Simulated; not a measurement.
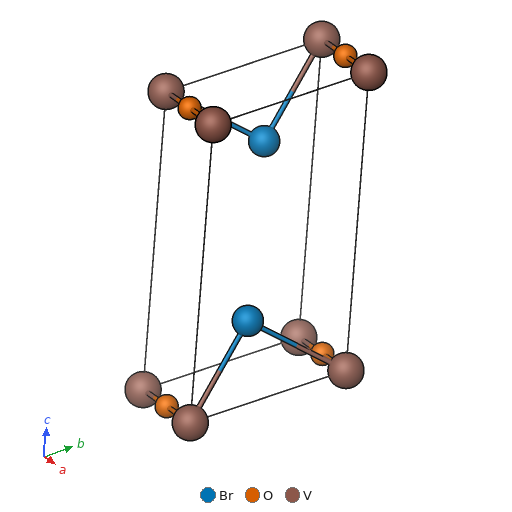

System: VBr₂O, space group P-1 (No. 2). The picture shows the cell.

Structure:
```
CELL_PARAMETERS angstrom
3.58257 -0.00044 0.00480
0.00052 3.62449 0.00322
1.73560 1.78987 6.69223
ATOMIC_POSITIONS crystal
Br 0.87203 0.36984 0.26264
Br 0.12797 0.63016 0.73736
O 0.50000 0.00000 0.00000
V 0.00000 0.00000 0.00000
```

How it was computed, with an electronic-structure code: plane-wave density functional theory, PAW datasets, Gaussian smearing 0.05 eV: magnetic starts at the geometry given; energies counted from the first row's state on a like mesh; signs (u up, d down) over the magnetic atoms in order. Level: PBEsol, collinear spin.

- PAW set: soft_2
- wave cutoff: 420 eV
- k mesh of first row: 10×10×6

Key: 1 = ferromagnetic (signs u); 2 = no spin polarisation; 3 = small parallel starting moments (signs u).

Describe the result: the energy relative to the first start of each magnetic start.

Among these starts the lowest are no. 1 and no. 3, which are equal within what the calculation resolves; no. 2 is 46.96 meV/atom higher. In rising order: no. 1 (0.00), no. 3 (0.00), no. 2 (46.96), in meV/atom. The largest moment, in μB, is 0.778 for no. 1, 0.000 for no. 2 and 0.778 for no. 3. The pressure, in GPa, is −0.30 for no. 1, −1.56 for no. 2 and −0.30 for no. 3.

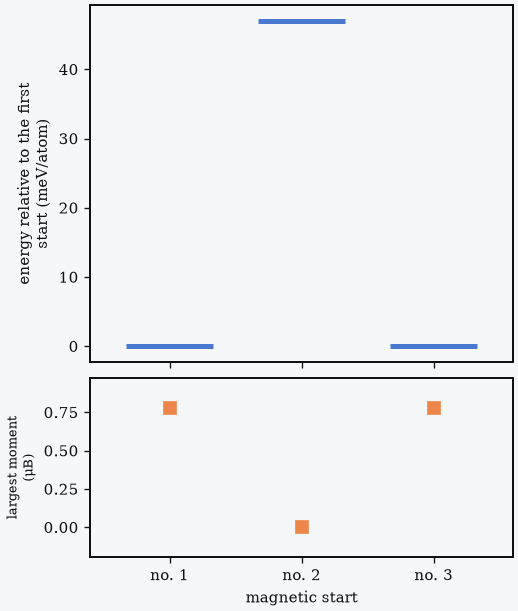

Wall time of the runs with 4 atoms in the input, where recorded: PBEsol single point (2 runs), 6.8 to 26 s each; PBEsol fixed-volume relaxation, 88 s. They ran on 4 threads of Arm Neoverse V1. Launch command: `dft run input.yaml --threads 4 --pin off --max-ram 9216MiB --backend cpu --events-out ev --progress --plain --runs-dir out`. Each time covers all that its run computed. The hosts were shared with other jobs. The program was a development build.
